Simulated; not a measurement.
# Magnetic state of CoC4N6 from several starts

Aim: find out whether CoC4N6 carries moments, and which collinear order costs least.

Calculated with an electronic-structure code; PBEsol with U = 3.5 eV on Co d; plane-wave spin-polarised DFT, collinear, default PAW files, self-consistent single point.

### Step 1. Set-up

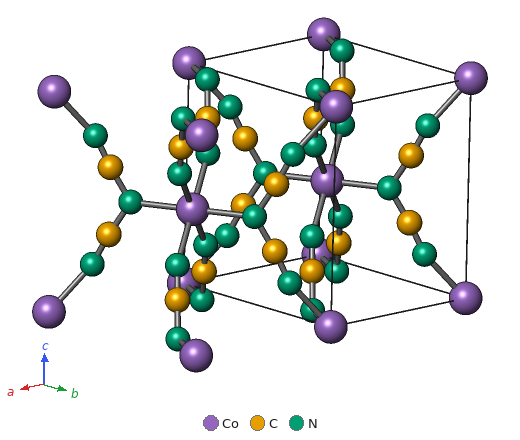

The starting structure, seen from a free direction (cobalt purple, carbon orange, nitrogen teal). 2×1×1 cells are drawn. Some periodic images of atoms are drawn too.

Structure file:

```xyz
22
Lattice="5.9748 0.0000 0.0000 0.0000 7.0433 0.0000 0.0000 0.0000 7.4039" Properties=species:S:1:pos:R:3 pbc="T T T"
Co    0.0000    0.0000    0.0000
Co    2.9874    3.5217    3.7020
C     1.5797    5.9734    4.8318
C     4.3951    1.0699    4.8318
C     1.4077    2.4518    6.2741
C     4.5671    4.5915    6.2741
C     4.3951    1.0699    2.5721
C     1.5797    5.9734    2.5721
C     4.5671    4.5915    1.1298
C     1.4077    2.4518    1.1298
N     1.2481    6.3721    5.8646
N     4.7267    0.6712    5.8646
N     1.7393    2.8504    5.2412
N     4.2355    4.1929    5.2412
N     4.7267    0.6712    1.5393
N     1.2481    6.3721    1.5393
N     4.2355    4.1929    2.1627
N     1.7393    2.8504    2.1627
N     0.9679    1.9193    0.0000
N     5.0069    5.1240    0.0000
N     2.0195    5.4409    3.7020
N     3.9553    1.6024    3.7020
```

### Step 2. Start 1: ferro ++

The first start has every moment pointing the same way.

File input.yaml:

```yaml
crystal:
  lattice:
    - [5.9748, 0.0, 0.0]
    - [0.0, 7.0433, 0.0]
    - [0.0, 0.0, 7.4039]
  atoms:
    - { symbol: Co, position: [0.0, 0.0, 0.0], spin: 3.0 }
    - { symbol: Co, position: [0.5, 0.5, 0.5], spin: 3.0 }
    - { symbol: C, position: [0.2644, 0.8481, 0.6526] }
    - { symbol: C, position: [0.7356, 0.1519, 0.6526] }
    - { symbol: C, position: [0.2356, 0.3481, 0.8474] }
    - { symbol: C, position: [0.7644, 0.6519, 0.8474] }
    - { symbol: C, position: [0.7356, 0.1519, 0.3474] }
    - { symbol: C, position: [0.2644, 0.8481, 0.3474] }
    - { symbol: C, position: [0.7644, 0.6519, 0.1526] }
    - { symbol: C, position: [0.2356, 0.3481, 0.1526] }
    - { symbol: "N", position: [0.2089, 0.9047, 0.7921] }
    - { symbol: "N", position: [0.7911, 0.0953, 0.7921] }
    - { symbol: "N", position: [0.2911, 0.4047, 0.7079] }
    - { symbol: "N", position: [0.7089, 0.5953, 0.7079] }
    - { symbol: "N", position: [0.7911, 0.0953, 0.2079] }
    - { symbol: "N", position: [0.2089, 0.9047, 0.2079] }
    - { symbol: "N", position: [0.7089, 0.5953, 0.2921] }
    - { symbol: "N", position: [0.2911, 0.4047, 0.2921] }
    - { symbol: "N", position: [0.162, 0.2725, 0.0] }
    - { symbol: "N", position: [0.838, 0.7275, 0.0] }
    - { symbol: "N", position: [0.338, 0.7725, 0.5] }
    - { symbol: "N", position: [0.662, 0.2275, 0.5] }
magnetization:
  spin_polarized: true
kpoints:
  mp_grid: { grid: [6, 6, 4] }
hamiltonian:
  xc: pbesol
  hubbard:
    sites: [{ species: Co, l: d, u_eff: 3.5 }]
    projectors: ortho-atomic
scf:
  occupations: { method: fermi_dirac, width: 0.05 }
checkpoint:
  write: ground.run
  compress: false
  write_wavefunctions: false
  write_every: 100000
```

On the command line:

```console
$ dft run input.yaml --threads 16 --pin off --max-ram 30720MiB --backend cpu --events-out ev --progress --plain --runs-dir out
```

Numbers of over 12 decimals in the logs are rounded to 6 here.

Log:

```text
Engine: dft, aarch64-unknown-linux-gnu
Pseudopotentials: kind: paw
Pseudopotential: Co, paw, valence charge 17, recommended cutoff 420 eV (normal), Co.paw
Pseudopotential: C, paw, valence charge 4, recommended cutoff 420 eV (normal), C.paw
Pseudopotential: N, paw, valence charge 5, recommended cutoff 420 eV (normal), N.paw
Functional definition: PBEsol
  exchange = pbesol_x
  correlation = pbesol_c
Crystal: 22 atoms, lattice volume = 311.573 Å³
Basis set: ecut = 420 eV, 6093 PW (Γ)
Bands: 88, of which v1, the nominal top of the filled ones, is band 63 counted from 1 (62 counted from 0)
Symmetry: 8 space group operations
Space group: Pnnm (ITA 58), of the structure as read, at distance tolerance 6.8e-5 Å
Magnetic group: BNS 58.393 (UNI 491), of the structure as read, at distance tolerance 6.8e-5 Å
k-points: 48 of 144
Non-local potential: Co, projectors of the file, l = 0: 3, l = 1: 2, l = 2: 3, l = 3: 1
Non-local potential: C, projectors of the file, l = 0: 2, l = 1: 2, l = 2: 1
Non-local potential: N, projectors of the file, l = 0: 2, l = 1: 2, l = 2: 1
PAW form: soft (Blöchl's): semilocal exchange-correlation on the pseudo side does not see the compensation charge
PAW frozen core: Co, regenerated for the run's functional, and the local potential with it (the file was generated under x = pbe(κ = 0.804, μ = 0.219515), c = pbe(β = 0.066725))
PAW frozen core: C, regenerated for the run's functional, and the local potential with it (the file was generated under x = pbe(κ = 0.804, μ = 0.219515), c = pbe(β = 0.066725))
PAW frozen core: N, regenerated for the run's functional, and the local potential with it (the file was generated under x = pbe(κ = 0.804, μ = 0.219515), c = pbe(β = 0.066725))
PAW one-centre angular grid: Co, 590 points (default); XC on 64 Gauss nodes
PAW one-centre angular grid: C, 110 points (default); XC on 64 Gauss nodes
PAW one-centre angular grid: N, 110 points (default); XC on 64 Gauss nodes
Initial density: superposition of atomic densities (chi_scale 0.1, normalization cell, long waves kept (reshape's long-wave potential 0.13 eV rms))
Starting moments: Σ|m| = 6 μB on 2 of 22 sites
Initial wavefunctions: pseudopotential atomic-orbital guess
Functional: x = pbesol(κ = 0.804, μ = 0.123457), c = pbesol(β = 0.046)
SCF iter   1: F=—  HF=-16707.706715 eV  |F-HF|=—  |Δ(HF+E_count)|=         —  Δρ=1.75e-1 (↑6.31e-2 ↓1.75e-1)  dr2=1.61e2  dr2_m=1.38e1  M=3.109 μB ∫|m|=3.176 μB  β_m=0.30  ethr=3.10e-3  ⟨swp⟩=6.3  Hψ=37441  notcnv=0  defer=9
preconditioner: auto → Kerker (q_TF=auto, 2.346 Å⁻¹)  [metal: Δε(μ)=0.000 eV  Ē_g=13.985 eV  σ=0.050 eV  W_gap=0.00  n_scr=72 (ndim 8)  ℏωp=22.1 eV  f_vac=0.118  D(μ)=20.75/eV (n_scr^D=220)]
spin=Collinear: Kerker preconditioning applied to the charge; magnetization (m = ρ↑ − ρ↓) channel mixes plain (no charge-response kernel on spin).
SCF iter   2: F=—  HF=-16696.119445 eV  |F-HF|=—  |Δ(HF+E_count)|=    1.16e1  Δρ=7.64e-2 (↑4.75e-2 ↓7.64e-2)  dr2=2.81e1  dr2_m=1.79e0  M=6.000 μB ∫|m|=6.159 μB  β_m=1.00  ethr=3.10e-3  ⟨swp⟩=3.1  Hψ=18555  notcnv=0  defer=1488
SCF iter   3: F=—  HF=-16691.430729 eV  |F-HF|=—  |Δ(HF+E_count)|=    4.69e0  Δρ=3.32e-2 (↑3.21e-2 ↓3.32e-2)  dr2=1.09e1  dr2_m=1.26e-1  M=6.000 μB ∫|m|=6.178 μB  β_m=0.30  ethr=3.10e-3  ⟨swp⟩=2.1  Hψ=16473  notcnv=0  defer=1795
SCF iter   4: F=—  HF=-16689.559570 eV  |F-HF|=—  |Δ(HF+E_count)|=    1.87e0  Δρ=2.73e-2 (↑1.36e-2 ↓2.73e-2)  dr2=5.40e0  dr2_m=2.27e-1  M=5.997 μB ∫|m|=6.155 μB  β_m=0.30  ethr=3.10e-3  ⟨swp⟩=2.2  Hψ=16379  notcnv=0  defer=1797
SCF iter   5: F=—  HF=-16689.247646 eV  |F-HF|=—  |Δ(HF+E_count)|=   3.12e-1  Δρ=1.59e-2 (↑7.73e-3 ↓1.59e-2)  dr2=1.20e0  dr2_m=1.13e-1  M=6.000 μB ∫|m|=6.218 μB  β_m=1.00  ethr=3.10e-3  ⟨swp⟩=2.3  Hψ=10914  notcnv=0  defer=1797
SCF iter   6: F=—  HF=-16689.494821 eV  |F-HF|=—  |Δ(HF+E_count)|=   2.47e-1  Δρ=6.75e-3 (↑5.45e-3 ↓6.75e-3)  dr2=4.19e-1  dr2_m=4.70e-3  M=6.000 μB ∫|m|=6.196 μB  β_m=1.00  ethr=9.49e-4  ⟨swp⟩=2.0  Hψ=11889  notcnv=0  defer=1794
SCF iter   7: F=—  HF=-16689.814815 eV  |F-HF|=—  |Δ(HF+E_count)|=   3.20e-1  Δρ=4.86e-3 (↑4.62e-3 ↓4.86e-3)  dr2=1.94e-1  dr2_m=8.50e-4  M=6.000 μB ∫|m|=6.173 μB  β_m=0.30  ethr=3.33e-4  ⟨swp⟩=2.5  Hψ=13632  notcnv=0  defer=1794
Mixer restart at iter 7: flushing history
spin-set hold released at iteration 7 (site moments contracting): the magnetisation degrees of freedom join the quasi-Newton model from the next iteration; the mixer history was flushed
SCF iter   8: F=—  HF=-16689.955085 eV  |F-HF|=—  |Δ(HF+E_count)|=   1.40e-1  Δρ=2.14e-3 (↑2.01e-3 ↓2.14e-3)  dr2=6.72e-2  dr2_m=1.91e-3  M=6.000 μB ∫|m|=6.175 μB  β_m=0.54  ethr=1.54e-4  ⟨swp⟩=2.0  Hψ=12124  notcnv=0  defer=1794
SCF iter   9: F=—  HF=-16690.153472 eV  |F-HF|=—  |Δ(HF+E_count)|=   1.98e-1  Δρ=2.24e-3 (↑2.24e-3 ↓2.11e-3)  dr2=4.46e-2  dr2_m=1.95e-3  M=6.000 μB ∫|m|=6.158 μB  β_m=0.62  ethr=5.33e-5  ⟨swp⟩=2.0  Hψ=11888  notcnv=0  defer=1794
[...]
SCF iter  33: F=-16690.227282 eV  HF=-16690.227282 eV  |F-HF|=7.74e-8  |Δ(HF+E_count)|=   4.88e-6  Δρ=3.93e-6 (↑1.09e-6 ↓3.93e-6)  dr2=2.50e-8  dr2_m=1.08e-8  M=6.000 μB ∫|m|=6.133 μB  ethr=7.94e-11  ⟨swp⟩=1.5  Hψ=26196  notcnv=0
SCF 1 converged in 33 iterations: F = -16690.227282 eV  dr2 = 2.50e-8
  greatest PAW one-centre occupation: 1.003 electrons in one spin orbital (limit 2), on the Co atom at site 1 (counted from 0), in its partial waves of l = 1
Initial density: read from a saved state, or passed on in memory by an earlier SCF of this step, an earlier step, the calling program or the single point that the run made first
Starting moments: Σ|m| = 6 μB on 2 of 22 sites; this step starts from the density that it was given
Initial wavefunctions: those read from a saved state, or passed on in memory by an earlier step or the calling program
iter 1 solved again at ethr=1.99e-11 eV; its pass at ethr=7.94e-7 eV (dr2=2.51e-8 eV) is discarded
SCF iter   1: F=—  HF=-16690.227282 eV  |F-HF|=—  |Δ(HF+E_count)|=         —  Δρ=3.94e-6 (↑1.09e-6 ↓3.94e-6)  dr2=2.50e-8  dr2_m=1.08e-8  M=6.000 μB ∫|m|=6.133 μB  ethr=1.99e-11  ⟨swp⟩=1.0  Hψ=44708  notcnv=0
preconditioner: auto → Resta (q_TF=auto, 2.346 Å⁻¹)  ε∞=3.8  [insulator: Δε(μ)=2.564 eV  Ē_g=13.208 eV  σ=0.050 eV  W_gap=1.00  n_scr=72 (ndim 8)  ℏωp=22.1 eV  f_vac=0.213  D(μ)=0.00/eV (n_scr^D=0)  ε∞_Penn≈3.8]
spin=Collinear: Resta preconditioning applied to the charge; magnetization (m = ρ↑ − ρ↓) channel mixes plain (no charge-response kernel on spin).
SCF iter   2: F=—  HF=-16690.227283 eV  |F-HF|=—  |Δ(HF+E_count)|=   5.08e-7  Δρ=1.52e-5 (↑1.14e-5 ↓1.52e-5)  dr2=1.16e-6  dr2_m=5.11e-8  M=6.000 μB ∫|m|=6.133 μB  ethr=7.94e-7  ⟨swp⟩=1.0  Hψ=22765  notcnv=0
SCF iter   3: F=-16690.227283 eV  HF=-16690.227283 eV  |F-HF|=3.84e-9  |Δ(HF+E_count)|=   4.77e-7  Δρ=1.18e-6 (↑8.87e-7 ↓1.18e-6)  dr2=8.38e-9  dr2_m=9.74e-10  M=6.000 μB ∫|m|=6.133 μB  ethr=7.94e-11  ⟨swp⟩=2.0  Hψ=20670  notcnv=0
an SCF along what the orbitals of the run's state read of its open shells (or to have them read: on a GPU, or by another smearing), with the run's symmetry operations kept, reached no lower state that the run goes on to. This is no proof of a minimum
Symmetry: 4 space group operations
k-points: 60 of 144
iter 1 solved again at ethr=1.99e-11 eV; its pass at ethr=7.94e-7 eV (dr2=2.51e-8 eV) is discarded
SCF iter   1: F=—  HF=-16690.227282 eV  |F-HF|=—  |Δ(HF+E_count)|=         —  Δρ=3.94e-6 (↑1.09e-6 ↓3.94e-6)  dr2=2.50e-8  dr2_m=1.08e-8  M=6.000 μB ∫|m|=6.133 μB  ethr=1.99e-11  ⟨swp⟩=1.0  Hψ=55880  notcnv=0
spin=Collinear: Resta preconditioning applied to the charge; magnetization (m = ρ↑ − ρ↓) channel mixes plain (no charge-response kernel on spin).
SCF iter   2: F=—  HF=-16690.227284 eV  |F-HF|=—  |Δ(HF+E_count)|=   1.69e-6  Δρ=2.50e-5 (↑2.07e-5 ↓2.50e-5)  dr2=6.96e-6  dr2_m=7.76e-8  M=6.000 μB ∫|m|=6.133 μB  ethr=7.94e-7  ⟨swp⟩=1.0  Hψ=28463  notcnv=0
SCF iter   3: F=—  HF=-16690.227283 eV  |F-HF|=—  |Δ(HF+E_count)|=   7.45e-7  Δρ=3.49e-6 (↑2.72e-6 ↓3.49e-6)  dr2=1.02e-7  dr2_m=2.70e-9  M=6.000 μB ∫|m|=6.133 μB  ethr=6.13e-9  ⟨swp⟩=1.0  Hψ=21600  notcnv=0
SCF iter   4: F=-16690.227283 eV  HF=-16690.227283 eV  |F-HF|=1.09e-9  |Δ(HF+E_count)|=   7.87e-8  Δρ=3.88e-7 (↑3.88e-7 ↓3.55e-7)  dr2=1.10e-9  dr2_m=3.08e-11  M=6.000 μB ∫|m|=6.133 μB  ethr=7.94e-11  ⟨swp⟩=1.0  Hψ=28222  notcnv=0
an SCF along what the orbitals of the run's state read of its open shells (or to have them read: on a GPU, or by another smearing), with 4 of the crystal's symmetry operations given up (60 k-points in place of 48), reached no lower state that the run goes on to. This is no proof of a minimum
SCF converged after 33 iterations
Magnetization: 6.0000 μB (66.0000 up, 60.0000 down)
Absolute magnetization: 6.1324 μB (∫|ρ↑−ρ↓|, with the PAW one-centre terms)
Spin contamination: 0.0171 ħ² per cell (⟨S²⟩ above its minimum at these occupations)
Per-site moments (μB) at R_I (Å): [(2.563949, 0.863076), (2.563949, 0.863076), (0.00180482, 0.476727), (0.00180482, 0.476727), (0.00180482, 0.476727), (0.00180482, 0.476727), (0.00180482, 0.476727), (0.00180482, 0.476727), (0.00180482, 0.476727), (0.00180482, 0.476727), (0.022365, 0.476727), (0.022365, 0.476727), (0.022365, 0.476727), (0.022365, 0.476727), (0.022365, 0.476727), (0.022365, 0.476727), (0.022365, 0.476727), (0.022365, 0.476727), (0.022918, 0.546221), (0.022918, 0.546221), (0.022918, 0.546221), (0.022918, 0.546221)]
Free energy (F): -16690.227282 eV
Harris-Foulkes:  -16690.227282 eV  (|F-HF|=7.74e-8)
Internal energy: -16690.227282 eV  (E = F + TS)
E sigma→0 (E₀):  -16690.227282 eV
Fermi energy:    2.883166 eV
--- Per-component energies (eV) ---
  E_band       = -1629.485861
  E_kinetic    = 3141.653103
  E_local      = -16121.667771  (includes V_loc(G=0)·N_el)
  E_nonlocal   = 1717.065946
  E_hartree    = 6331.150653
  E_xc         = -1371.775680
  E_vxc        = -1741.438580  (∫ρ·V_xc dr)
  E_hubbard    = 1.421429  (on-site DFT+U / exact-exchange correction)
  E_vhub       = -22.632439  (the Hubbard potential's part of the band-sum identity)
  E_paw        = -5206.613001  (= ΣΔE_a)
  E_vpaw       = -1264.768222  (= ΣTr[D̂ρ^β])
  E_aug_tail   = 0.001350  (compensation charges beyond the density's cutoff)
  E_ewald      = -5182.346139
  E_core_change = 0.882828  (= ΣΔE_core)
  E_smearing   = -0.000000  (= −TS)
  E_closure    = 0.000000  (closes the sum)
  Σ components = -16690.227282   (vs F -16690.227282, Δ=0.00e0)
Occupation matrices written to <dir>
```

It took 3.4 min on 16 threads of Arm Neoverse V1, shared host; peak memory 8.8 GiB; 49 min of CPU time.

The column dr2 measures how far the density is from self-consistency, as an energy; F and HF (Harris–Foulkes) agree once it is small.

Site moment by atom:

```tsv
atom	site moment (μB)
Co1	2.56
Co2	2.56
C3	0.00
C4	0.00
C5	0.00
C6	0.00
C7	0.00
C8	0.00
C9	0.00
C10	0.00
N11	0.02
N12	0.02
N13	0.02
N14	0.02
N15	0.02
N16	0.02
N17	0.02
N18	0.02
N19	0.02
N20	0.02
N21	0.02
N22	0.02
```

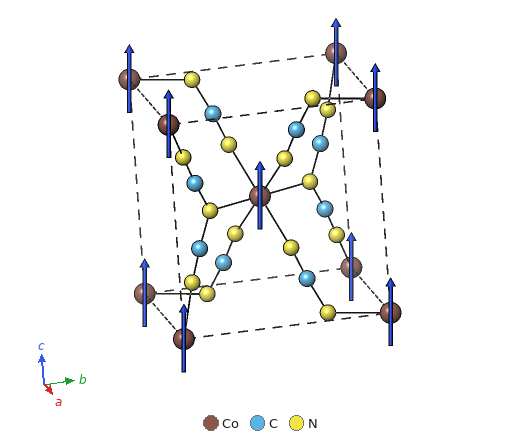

Site moment as arrows, the longest 2.56 μB. Up and down stand for the sign. Arrows give size and sign along the axis of quantisation, drawn up and down the page. Some periodic images of atoms are drawn too.

The run ends ferromagnetic, with moments up to 2.56 μB.

(Continued in part 2 of 2.)

[Logs and program files are shortened in this print: banners, set-up blocks, solver, clock and traceback lines can be left out without a mark of their own.]

[Logs are printed without paths, hosts, clocks, repeated set-up lines and the standing remarks that a program may print on its own settings, such as how far it seeks lower states.]

[Hosts, paths, dates, database ids (printed as entryN), source tags and the programs' standing remarks are cut or masked in the printed files.]

[Where a cell is said to come from a database of computed structures, the database is the Materials Project.]
